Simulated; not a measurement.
**NaH₂+ (triplet): correlated methods under varied settings at scale of all distances = 1.000**

What do other methods and options give for NaH₂+ (triplet) at this geometry, and how long do they take?

Computed with an electronic-structure code, Gaussian basis. Level: the settings change from run to run.

21 further runs of the same task are left out: 21 that didn't finish. Runs told in other sessions of the task aren't counted.

### 1 The geometry

The geometry derives from a PBE0/def2-TZVP stationary point (not a proven minimum). All distances are scaled together.

3 atoms, charge 1, spin multiplicity 3.

Atoms are counted from 1 here; the program's logs count them from 0.

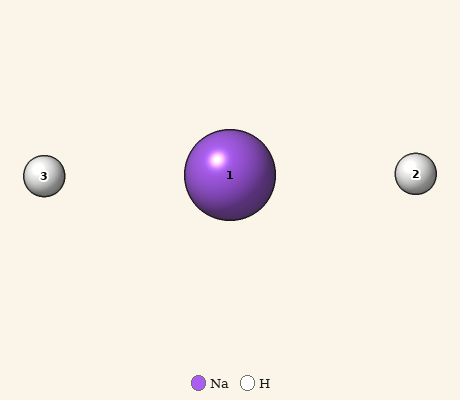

The structure; sodium purple, hydrogen white; atoms are numbered from 1 in the order of the file.

### 2 BCCD(T) on UHF/cc-pVDZ

in.yaml

```yaml
crystal:
  periodic: [false, false, false]
  atoms:
    - {symbol: Na, position_ang: [0.000000, 0.000000, 0.000000]}
    - {symbol: H, position_ang: [0.000000, 0.000000, -2.627400]}
    - {symbol: H, position_ang: [0.000000, 0.000000, 2.627400]}
basis:
  gaussian: {orbitals: cc-pVDZ, point_charges: [{charge: 0.50, position_ang: [2.844, 0.330, 0.407]}]}
total_charge: 1
magnetization: {spin_polarized: true, initial_magnetization: 2}
correlation: {method: bccd_t, electrons: outside_noble_gas}
output: {forces: true}
```

The run is started by

```bash
> dft run in.yaml --threads 1 --pin off --events-out ev --progress --plain --max-ram 2393MiB
```

What it wrote:

```text
Functional definition: HF
  name "HF"
  cite "Fock, Z. Phys. 61, 126 (1930) doi:10.1007/BF01340294"
  parent pbe
  exchange = exact_x
  correlation = 0
251 factors; integrals over basis functions are off by at most 4.8e-4 eV
mean field evaluation 1: about -4423.8936 eV, gradient 3.4e0 eV
mean field evaluation 2: about -4423.8964 eV, gradient 3.4e0 eV
mean field evaluation 4: about -4424.1103 eV, gradient 1.3e-1 eV
mean field evaluation 8: about -4424.1106 eV, gradient 1.0e-6 eV
mean field -4424.11064542 eV, -162.5830674492 hartree, gradient 1.1e-6 eV, S^2 2.000000; 0 other end points of the search recorded, 0 dependent functions left out
5 core orbitals not correlated: weight in the atoms' cores, before any rotation towards them, 1.000 or more for the frozen orbitals, at most 0.000 for the correlated occupied ones
reference -4424.11064542 eV, -162.5830674492 hartree; 2, 0 occupied and 21, 23 virtual orbitals, 251 factors
second order -0.00019419 eV of doubles, -0.00000000 eV of singles
cycle   1  -0.00026402 eV  change   -7.0e-5 eV  update   8.1e-4
cycle   2  -0.00030607 eV  change   -4.2e-5 eV  update   3.2e-4
cycle   3  -0.00030621 eV  change   -1.4e-7 eV  update   2.5e-5
cycle   4  -0.00030622 eV  change   -1.5e-8 eV  update   2.6e-6
cycle   5  -0.00030622 eV  change    3.1e-9 eV  update   3.7e-7
perturbative correction 0.00000000 eV, 0.0000000000 hartree
the calculation of the forces begins
Total energy: -4424.11095164 eV, -162.5830787026 hartree
Atom 0 at     0.000000     0.000000     0.000000 Å, force    -0.816597    -0.094753    -0.117766 eV/Å
Atom 1 at     0.000000     0.000000    -2.627400 Å, force     0.003152     0.000366    -0.031935 eV/Å
Atom 2 at     0.000000     0.000000     2.627400 Å, force     0.006567     0.000762     0.031075 eV/Å
Dipole moment:    -0.022876    -0.002654     0.001769 e Å
```

Run time: 0.39 s. Hardware: 1 thread of INTEL XEON PLATINUM 8581C at 2.10GHz, shared host.

From the report: ⟨S²⟩ of the determinant 2.000 (pure triplet: 2.00); correlation -0.0003 eV; largest double amplitude 0.00.

### 3 MP2 on ROHF/6-31G

in.yaml

```yaml
crystal:
  periodic: [false, false, false]
  atoms:
    - {symbol: Na, position_ang: [0.000000, 0.000000, 0.000000]}
    - {symbol: H, position_ang: [0.000000, 0.000000, -2.627400]}
    - {symbol: H, position_ang: [0.000000, 0.000000, 2.627400]}
basis:
  gaussian: {orbitals: 6-31G}
total_charge: 1
magnetization: {spin_polarized: false, initial_magnetization: 2}
correlation: {method: mp2, electrons: all}
```

The command is unchanged.

What it wrote:

```text
Functional definition: HF
  name "HF"
  cite "Fock, Z. Phys. 61, 126 (1930) doi:10.1007/BF01340294"
  parent pbe
  exchange = exact_x
  correlation = 0
196 factors; integrals over basis functions are off by at most 3.9e-4 eV
mean field evaluation 1: about -4425.6487 eV, gradient 5.4e0 eV
mean field evaluation 2: about -4425.6511 eV, gradient 5.4e0 eV
mean field evaluation 4: about -4426.1514 eV, gradient 4.2e-1 eV
mean field evaluation 8: about -4426.1544 eV, gradient 1.3e-4 eV
mean field -4426.15435147 eV, -162.6581722613 hartree, gradient 2.9e-6 eV, S^2 2.000000; 0 other end points of the search recorded, 0 dependent functions left out
mean field evaluation 16: about -4426.1544 eV, gradient 1.8e-4 eV
reference -4426.15435147 eV, -162.6581722613 hartree; 7, 5 occupied and 10, 12 virtual orbitals, 196 factors
second order -0.03873036 eV of doubles, -0.00000431 eV of singles
Total energy: -4426.19308614 eV, -162.6595957342 hartree
```

Run time: 0.09 s. Hardware: 1 thread of INTEL XEON PLATINUM 8581C at 2.10GHz, shared host.

### 4 BCCD(T) on ROHF/def2-TZVP

Edit in.yaml of step 3 so:

```diff
@@ -7,5 +7,6 @@
 basis:
-  gaussian: {orbitals: 6-31G}
+  gaussian: {orbitals: def2-TZVP}
 total_charge: 1
 magnetization: {spin_polarized: false, initial_magnetization: 2}
-correlation: {method: mp2, electrons: all}
+correlation: {method: bccd_t, electrons: outside_noble_gas}
+accuracy: high
```

The command is unchanged.

What it wrote:

```text
Functional definition: HF
  name "HF"
  cite "Fock, Z. Phys. 61, 126 (1930) doi:10.1007/BF01340294"
  parent pbe
  exchange = exact_x
  correlation = 0
696 factors; integrals over basis functions are off by at most 3.7e-9 eV
mean field evaluation 1: about -4425.9588 eV, gradient 5.6e0 eV
mean field evaluation 2: about -4425.9589 eV, gradient 5.6e0 eV
mean field evaluation 4: about -4426.5664 eV, gradient 4.8e-1 eV
mean field evaluation 8: about -4426.5698 eV, gradient 2.8e-4 eV
mean field evaluation 16: about -4426.5659 eV, gradient 4.8e-1 eV
mean field -4426.56984801 eV, -162.6734414775 hartree, gradient 2.2e-8 eV, S^2 2.000000; 0 other end points of the search recorded, 0 dependent functions left out
5 core orbitals not correlated: weight in the atoms' cores, before any rotation towards them, 1.000 or more for the frozen orbitals, at most 0.000 for the correlated occupied ones
reference -4426.56984801 eV, -162.6734414775 hartree; 2, 0 occupied and 37, 39 virtual orbitals, 696 factors
second order -0.00018374 eV of doubles, -0.00000000 eV of singles
cycle   1  -0.00024908 eV  change   -6.5e-5 eV  update   7.8e-4
cycle   2  -0.00028904 eV  change   -4.0e-5 eV  update   3.0e-4
cycle   3  -0.00028922 eV  change   -1.8e-7 eV  update   2.0e-5
cycle   4  -0.00028923 eV  change   -1.0e-8 eV  update   2.0e-6
cycle   5  -0.00028923 eV  change    2.0e-9 eV  update   3.1e-7
cycle   6  -0.00028923 eV  change   3.2e-10 eV  update   4.2e-8
cycle   7  -0.00028923 eV  change  -4.7e-12 eV  update   4.5e-9
cycle   8  -0.00028923 eV  change   6.3e-12 eV  update  6.4e-10
cycle   9  -0.00028923 eV  change  -4.3e-12 eV  update  1.2e-10
cycle  10  -0.00028923 eV  change   7.6e-12 eV  update  3.0e-10
cycle  11  -0.00028923 eV  change   3.5e-12 eV  update  8.8e-11
perturbative correction 0.00000000 eV, 0.0000000000 hartree
Total energy: -4426.57013724 eV, -162.6734521065 hartree
```

Wall time 0.69 s (1 thread of INTEL XEON PLATINUM 8581C at 2.10GHz, shared host).

From the report: correlation -0.0003 eV; largest double amplitude 0.00.

### 5 CCSD on UHF/6-31G*

in.yaml

```yaml
crystal:
  periodic: [false, false, false]
  atoms:
    - {symbol: Na, position_ang: [0.000000, 0.000000, 0.000000]}
    - {symbol: H, position_ang: [0.000000, 0.000000, -2.627400]}
    - {symbol: H, position_ang: [0.000000, 0.000000, 2.627400]}
basis:
  gaussian: {orbitals: "6-31G*"}
total_charge: 1
magnetization: {spin_polarized: true, initial_magnetization: 2}
correlation: {method: ccsd, electrons: valence}
accuracy: high
scf: {omitted_lower_state_checks: [cluster_reference]}
```

Launched as before.

What it wrote:

```text
Functional definition: HF
  name "HF"
  cite "Fock, Z. Phys. 61, 126 (1930) doi:10.1007/BF01340294"
  parent pbe
  exchange = exact_x
  correlation = 0
these checks for a lower state are left out or cut short: cluster_reference
388 factors; integrals over basis functions are off by at most 9.4e-9 eV
mean field evaluation 1: about -4426.0306 eV, gradient 2.9e0 eV
mean field evaluation 2: about -4426.0319 eV, gradient 2.9e0 eV
mean field evaluation 4: about -4426.1784 eV, gradient 1.1e-1 eV
mean field evaluation 8: about -4426.1786 eV, gradient 6.9e-6 eV
mean field -4426.17855288 eV, -162.6590616467 hartree, gradient 2.5e-8 eV, S^2 2.000000; 0 other end points of the search recorded, 0 dependent functions left out
1 core orbitals not correlated: weight in the atoms' cores, before any rotation towards them, 1.000 or more for the frozen orbitals, at most 0.000 for the correlated occupied ones
reference -4426.17855288 eV, -162.6590616467 hartree; 6, 4 occupied and 16, 18 virtual orbitals, 388 factors
second order -0.04511203 eV of doubles, -0.00000000 eV of singles
cycle   1  -0.04256723 eV  change    2.5e-3 eV  update   4.4e-3
cycle   2  -0.04373090 eV  change   -1.2e-3 eV  update   7.7e-4
cycle   3  -0.04375822 eV  change   -2.7e-5 eV  update   2.2e-4
cycle   4  -0.04376255 eV  change   -4.3e-6 eV  update   4.5e-5
cycle   5  -0.04376221 eV  change    3.3e-7 eV  update   1.0e-5
cycle   6  -0.04376211 eV  change    1.0e-7 eV  update   1.2e-6
cycle   7  -0.04376210 eV  change    4.1e-9 eV  update   2.7e-7
cycle   8  -0.04376211 eV  change   -1.5e-9 eV  update   4.8e-8
cycle   9  -0.04376211 eV  change  -1.3e-10 eV  update   1.1e-8
cycle  10  -0.04376211 eV  change  -2.4e-11 eV  update   1.9e-9
cycle  11  -0.04376211 eV  change  -2.8e-11 eV  update  5.6e-10
cycle  12  -0.04376211 eV  change   1.3e-10 eV  update  8.3e-10
Total energy: -4426.22231498 eV, -162.6606698744 hartree
Checks for a lower state left out: cluster_reference
```

Wall time 0.3 s (1 thread of INTEL XEON PLATINUM 8581C at 2.10GHz, shared host).

From the report: ⟨S²⟩ of the determinant 2.000 (pure triplet: 2.00); correlation -0.0438 eV; T1 0.001; largest double amplitude 0.00.

### 6 CCSD(T) on ROHF/6-31G

in.yaml

```yaml
crystal:
  periodic: [false, false, false]
  atoms:
    - {symbol: Na, position_ang: [0.000000, 0.000000, 0.000000]}
    - {symbol: H, position_ang: [0.000000, 0.000000, -2.627400]}
    - {symbol: H, position_ang: [0.000000, 0.000000, 2.627400]}
basis:
  gaussian: {orbitals: 6-31G}
total_charge: 1
magnetization: {spin_polarized: false, initial_magnetization: 2}
correlation: {method: ccsd_t, electrons: valence, diis_vectors: 4}
output: {forces: true}
```

The command is unchanged.

What it wrote:

```text
Functional definition: HF
  name "HF"
  cite "Fock, Z. Phys. 61, 126 (1930) doi:10.1007/BF01340294"
  parent pbe
  exchange = exact_x
  correlation = 0
196 factors; integrals over basis functions are off by at most 3.9e-4 eV
mean field evaluation 1: about -4425.6487 eV, gradient 5.4e0 eV
mean field evaluation 2: about -4425.6511 eV, gradient 5.4e0 eV
mean field evaluation 4: about -4426.1514 eV, gradient 4.2e-1 eV
mean field evaluation 8: about -4426.1544 eV, gradient 1.3e-4 eV
mean field evaluation 16: about -4426.1544 eV, gradient 2.9e-6 eV
mean field -4426.15435147 eV, -162.6581722613 hartree, gradient 2.9e-6 eV, S^2 2.000000; 0 other end points of the search recorded, 0 dependent functions left out
1 core orbitals not correlated: weight in the atoms' cores, before any rotation towards them, 1.000 or more for the frozen orbitals, at most 0.000 for the correlated occupied ones
reference -4426.15435147 eV, -162.6581722613 hartree; 6, 4 occupied and 10, 12 virtual orbitals, 196 factors
second order -0.03866949 eV of doubles, -0.00000431 eV of singles
cycle   1  -0.03639443 eV  change    2.3e-3 eV  update   3.9e-3
cycle   2  -0.03727266 eV  change   -8.8e-4 eV  update   6.0e-4
cycle   3  -0.03728149 eV  change   -8.8e-6 eV  update   1.5e-4
cycle   4  -0.03728308 eV  change   -1.6e-6 eV  update   2.1e-5
cycle   5  -0.03728306 eV  change    1.6e-8 eV  update   5.6e-6
cycle   6  -0.03728303 eV  change    2.9e-8 eV  update   7.3e-7
perturbative correction -0.00086583 eV, -0.0000318185 hartree
the calculation of the forces begins
Total energy: -4426.19250033 eV, -162.6595742061 hartree
Atom 0 at     0.000000     0.000000     0.000000 Å, force    -0.000000     0.000000    -0.000000 eV/Å
Atom 1 at     0.000000     0.000000    -2.627400 Å, force     0.000000    -0.000000    -0.062359 eV/Å
Atom 2 at     0.000000     0.000000     2.627400 Å, force     0.000000     0.000000     0.062359 eV/Å
Dipole moment:     0.000000    -0.000000    -0.000000 e Å
```

Run time: 0.27 s. Hardware: 1 thread of INTEL XEON PLATINUM 8581C at 2.10GHz, shared host.

From the report: correlation -0.0381 eV; T1 0.001; largest double amplitude 0.00.

### 7 CISDT/STO-3G

Edit in.yaml of step 6 so:

```diff
@@ -7,6 +7,6 @@
 basis:
-  gaussian: {orbitals: 6-31G}
+  gaussian: {orbitals: STO-3G}
 total_charge: 1
 magnetization: {spin_polarized: false, initial_magnetization: 2}
-correlation: {method: ccsd_t, electrons: valence, diis_vectors: 4}
+correlation: {active_space: {ras: {orbitals: [4, 2, 4], electrons: 10, max_holes: 3, max_particles: 3}, fixed_orbitals: true}}
 output: {forces: true}
```

Same command.

What it wrote:

```text
Functional definition: HF
  name "HF"
  cite "Fock, Z. Phys. 61, 126 (1930) doi:10.1007/BF01340294"
  parent pbe
  exchange = exact_x
  correlation = 0
102 factors; integrals over basis functions are off by at most 4.9e-4 eV
mean field evaluation 1: about -4373.3233 eV, gradient 6.3e0 eV
mean field evaluation 2: about -4373.3248 eV, gradient 6.3e0 eV
mean field evaluation 4: about -4373.4392 eV, gradient 1.6e-1 eV
mean field evaluation 8: about -4373.4397 eV, gradient 1.7e-4 eV
mean field -4373.43967931 eV, -160.7209437908 hartree, gradient 2.9e-6 eV, S^2 2.000000; 0 other end points of the search recorded, 0 dependent functions left out
reference -4373.43967931 eV, -160.7209437908 hartree; 7, 5 occupied and 4, 6 virtual orbitals, 102 factors
state -4374.54363289 eV, -160.7615133365 hartree
the calculation of the forces begins
Total energy: -4374.54363289 eV, -160.7615133365 hartree
Atom 0 at     0.000000     0.000000     0.000000 Å, force     0.000000     0.000000    -0.000000 eV/Å
Atom 1 at     0.000000     0.000000    -2.627400 Å, force    -0.000000    -0.000000     0.092576 eV/Å
Atom 2 at     0.000000     0.000000     2.627400 Å, force    -0.000000    -0.000000    -0.092576 eV/Å
Dipole moment:     0.000000    -0.000000    -0.000000 e Å
```

It took 0.69 s on 1 thread of INTEL XEON PLATINUM 8581C at 2.10GHz, shared host.

From the report: 1,774 determinants.

### 8 CCSD/aug-cc-pVDZ

in.yaml

```yaml
crystal:
  periodic: [false, false, false]
  atoms:
    - {symbol: Na, position_ang: [0.000000, 0.000000, 0.000000]}
    - {symbol: H, position_ang: [0.000000, 0.000000, -2.627400]}
    - {symbol: H, position_ang: [0.000000, 0.000000, 2.627400]}
basis:
  gaussian: {orbitals: aug-cc-pVDZ}
total_charge: 1
magnetization: {spin_polarized: false, initial_magnetization: 2}
hamiltonian: {xc: {name: r2SCAN}}
correlation: {method: ccsd, electrons: outside_noble_gas}
```

Same command.

What it wrote:

```text
Functional definition: r2SCAN
  name "r2SCAN"
  cite "Furness, Kaplan, Ning, Perdew & Sun, J. Phys. Chem. Lett. 11, 8208 (2020) doi:10.1021/acs.jpclett.0c02405"
  cite "Furness, Kaplan, Ning, Perdew & Sun, J. Phys. Chem. Lett. 11, 9248 (2020) doi:10.1021/acs.jpclett.0c03077"
  parent r2scan
  parameter k0 = 0.174
  parameter k1 = 0.065
  parameter a1 = 4.9479
  exchange = r2scan_x(k0 = k0, k1 = k1, a1 = a1)
  correlation = r2scan_c
419 factors; integrals over basis functions are off by at most 7.5e-4 eV
mean field evaluation 1: about -4437.0660 eV, gradient 1.9e0 eV
mean field evaluation 2: about -4437.0660 eV, gradient 1.9e0 eV
mean field evaluation 4: about -4437.1054 eV, gradient 1.1e-1 eV
mean field evaluation 8: about -4437.1057 eV, gradient 2.3e-3 eV
mean field -4437.10571241 eV, -163.0606273527 hartree, gradient 9.2e-6 eV, S^2 2.000000; 0 other end points of the search recorded, 0 dependent functions left out
mean field evaluation 16: about -4426.2640 eV, gradient 3.9e0 eV
5 core orbitals not correlated: weight in the atoms' cores, before any rotation towards them, 1.000 or more for the frozen orbitals, at most 0.000 for the correlated occupied ones
reference -4426.55330654 eV, -162.6728335899 hartree; 2, 0 occupied and 38, 40 virtual orbitals, 419 factors
second order -0.00026163 eV of doubles, -0.01050867 eV of singles
cycle   1  -0.01420851 eV  change   -3.4e-3 eV  update   8.2e-3
cycle   2  -0.01607579 eV  change   -1.9e-3 eV  update   3.1e-3
cycle   3  -0.01609026 eV  change   -1.4e-5 eV  update   2.9e-4
cycle   4  -0.01609242 eV  change   -2.2e-6 eV  update   2.2e-5
cycle   5  -0.01609241 eV  change    7.1e-9 eV  update   2.6e-6
cycle   6  -0.01609241 eV  change   -1.5e-9 eV  update   3.5e-7
Total energy: -4426.56939896 eV, -162.6734249752 hartree
```

Run time: 1.9 s. Hardware: 1 thread of INTEL XEON PLATINUM 8581C at 2.10GHz, shared host.

From the report: correlation -0.0161 eV; T1 0.018; largest double amplitude 0.00. The orbitals are Kohn-Sham ones, so correlation energy and T1 don't compare with those on Hartree-Fock orbitals.

### 9 CASSCF(2,10)/6-31G*

in.yaml

```yaml
crystal:
  periodic: [false, false, false]
  atoms:
    - {symbol: Na, position_ang: [0.000000, 0.000000, 0.000000]}
    - {symbol: H, position_ang: [0.000000, 0.000000, -2.627400]}
    - {symbol: H, position_ang: [0.000000, 0.000000, 2.627400]}
basis:
  gaussian: {orbitals: "6-31G*"}
total_charge: 1
magnetization: {spin_polarized: false, initial_magnetization: 2}
correlation: {active_space: {window: {electrons: 2, orbitals: 10}, states: [{multiplicity: 3, weights: [0.5, 1, 1]}]}}
```

The command is unchanged.

What it wrote:

```text
Functional definition: HF
  name "HF"
  cite "Fock, Z. Phys. 61, 126 (1930) doi:10.1007/BF01340294"
  parent pbe
  exchange = exact_x
  correlation = 0
369 factors; integrals over basis functions are off by at most 1.6e-7 eV
mean field evaluation 1: about -4425.6784 eV, gradient 5.4e0 eV
mean field evaluation 2: about -4425.6803 eV, gradient 5.4e0 eV
mean field evaluation 4: about -4426.1754 eV, gradient 4.1e-1 eV
mean field evaluation 8: about -4426.1785 eV, gradient 1.2e-4 eV
mean field -4426.17854684 eV, -162.6590614248 hartree, gradient 3.8e-7 eV, S^2 2.000000; 0 other end points of the search recorded, 0 dependent functions left out
reference -4426.17854684 eV, -162.6590614248 hartree; 7, 5 occupied and 16, 18 virtual orbitals, 369 factors
state -4426.17621723 eV, -162.6589758130 hartree
state -4416.69395821 eV, -162.3105092214 hartree
state -4416.61199600 eV, -162.3074971658 hartree
Total energy: -4418.55762513 eV, -162.3789977175 hartree
```

It took 7.5 s on 1 thread of INTEL XEON PLATINUM 8581C at 2.10GHz, shared host.

From the report: 100 determinants; active occupations (of the averaged states) 0.70, 0.60, 0.60, 0.10, 0.00, 0.00, 0.00, 0.00, 0.00, 0.00.

### 10 CASSCF(2,8)/def2-SVPD

in.yaml

```yaml
crystal:
  periodic: [false, false, false]
  atoms:
    - {symbol: Na, position_ang: [0.000000, 0.000000, 0.000000]}
    - {symbol: H, position_ang: [0.000000, 0.000000, -2.627400]}
    - {symbol: H, position_ang: [0.000000, 0.000000, 2.627400]}
basis:
  gaussian: {orbitals: def2-SVPD}
total_charge: 1
magnetization: {spin_polarized: false, initial_magnetization: 2}
correlation: {active_space: {window: {electrons: 2, orbitals: 8}}}
```

Launched as before.

What it wrote:

```text
Functional definition: HF
  name "HF"
  cite "Fock, Z. Phys. 61, 126 (1930) doi:10.1007/BF01340294"
  parent pbe
  exchange = exact_x
  correlation = 0
317 factors; integrals over basis functions are off by at most 6.5e-4 eV
mean field evaluation 1: about -4424.4384 eV, gradient 5.5e0 eV
mean field evaluation 2: about -4424.4403 eV, gradient 5.5e0 eV
mean field evaluation 4: about -4425.0129 eV, gradient 4.5e-1 eV
mean field evaluation 8: about -4425.0169 eV, gradient 1.3e-4 eV
mean field -4425.01686086 eV, -162.6163702523 hartree, gradient 6.1e-7 eV, S^2 2.000000; 0 other end points of the search recorded, 0 dependent functions left out
reference -4425.01686086 eV, -162.6163702523 hartree; 7, 5 occupied and 27, 29 virtual orbitals, 317 factors
state -4425.01715141 eV, -162.6163809299 hartree
Total energy: -4425.01715141 eV, -162.6163809299 hartree
```

Run time: 7 s. Hardware: 1 thread of INTEL XEON PLATINUM 8581C at 2.10GHz, shared host.

From the report: 64 determinants; active occupations 1.00, 1.00, 0.00, 0.00, 0.00, 0.00, 0.00, 0.00.

### 11 The runs in one table

| level | correlated | functions | energy (eV) | time |
| --- | --- | --- | --- | --- |
| BCCD(T) on UHF/cc-pVDZ (beside a point charge) | outside noble gas | 28 | -4424.1110 | 0.39 s |
| MP2 on ROHF/6-31G | all | 17 | -4426.1931 | 0.09 s |
| BCCD(T) on ROHF/def2-TZVP | outside noble gas | 44 | -4426.5701 | 0.69 s |
| CCSD on UHF/6-31G* | valence | 23 | -4426.2223 | 0.3 s |
| CCSD(T) on ROHF/6-31G | valence | 17 | -4426.1925 | 0.27 s |
| CISDT/STO-3G | valence | 11 | -4374.5436 | 0.69 s |
| CCSD/aug-cc-pVDZ (on r2SCAN orbitals) | outside noble gas | 45 | -4426.5694 | 1.9 s |
| CASSCF(2,10)/6-31G* (mean of several states) |  | 23 | -4418.5576 | 7.5 s |
| CASSCF(2,8)/def2-SVPD |  | 34 | -4425.0172 | 7 s |

### 12 What came out

| quantity | value |
| --- | --- |
| runs | 9 |
| quickest | MP2 on ROHF/6-31G, 0.09 s |
| slowest | CASSCF(2,10)/6-31G* (mean of several states), 7.5 s |

What this shows: Total energies in different bases, with other cores or another treatment of relativity can't be set against each other. CASSCF(2,10)/6-31G* (mean of several states) took 83 times as long as MP2 on ROHF/6-31G; the jobs differ in more than the method.

Hardware for the timed runs behind this: one thread of Intel Xeon Platinum 8581C. The machines were shared with other jobs. The program was a development build.
